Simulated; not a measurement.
# Magnetic orders of MnS

MnS (space group Fm3̄m, No. 225); a = 5.209 Å. Several collinear patterns were run to self-consistency, and a Heisenberg model was made from the exchange couplings of one of them. Level: PBEsol+U, with U = 4 eV on Mn d.

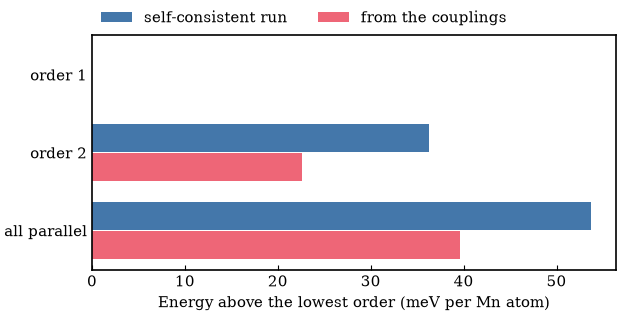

The table tells how many Mn neighbours at a given distance are antiparallel, for the strongest couplings that tell these orders apart (J in meV). Turning one neighbour from parallel to antiparallel adds 2J to the energy per atom.

| order | of 12 at 3.68 Å (J = −0.65) | of 6 at 5.21 Å (J = −2.20) | of 24 at 6.38 Å (J = −0.11) | of 24 at 8.24 Å (J = −0.10) | self-consistent (meV) | from couplings (meV) |
| --- | --- | --- | --- | --- | --- | --- |
| order 1 | 6 | 6 | 12 | 12 | 0.00 | 0.00 |
| order 2 | 8 | 0 | 16 | 16 | 36.3 | 22.6 |
| all parallel | 0 | 0 | 0 | 0 | 53.7 | 39.6 |

Of the three collinear orders, order 1 is lowest, 36.3 meV under order 2. By the couplings that comes mainly from the neighbours at 5.21 Å, of which 6 point the other way in order 1 and none in order 2. The parallel order costs the most, 53.7 meV. Other patterns weren't tried. The couplings, taken from small rotations in the lowest state, give these energies only roughly: they are off by up to 14.1 meV. The measured Néel temperature is about 150 K (arXiv:1108.4537).

Values given without a source come from calculations.

Measured cost of the runs behind these results (PBEsol+U, spin-polarised, MnS, cutoff 420 eV), all on 4 threads of Arm Neoverse V1, shared host:

| run | atoms | k-mesh | wall time |
| --- | --- | --- | --- |
| SCF | 2 | 10×10×10 | 1.5 s |
| SCF | 4 | 10×5×10 | 3 s |
| SCF | 4 | 10×10×5 | 11 s |
| SCF, exchange couplings and bands, from a saved state | 4 | 10×10×5 | 3.6 min |

Each time is that of one step. Some steps read the files of earlier runs, which need not all be listed here.
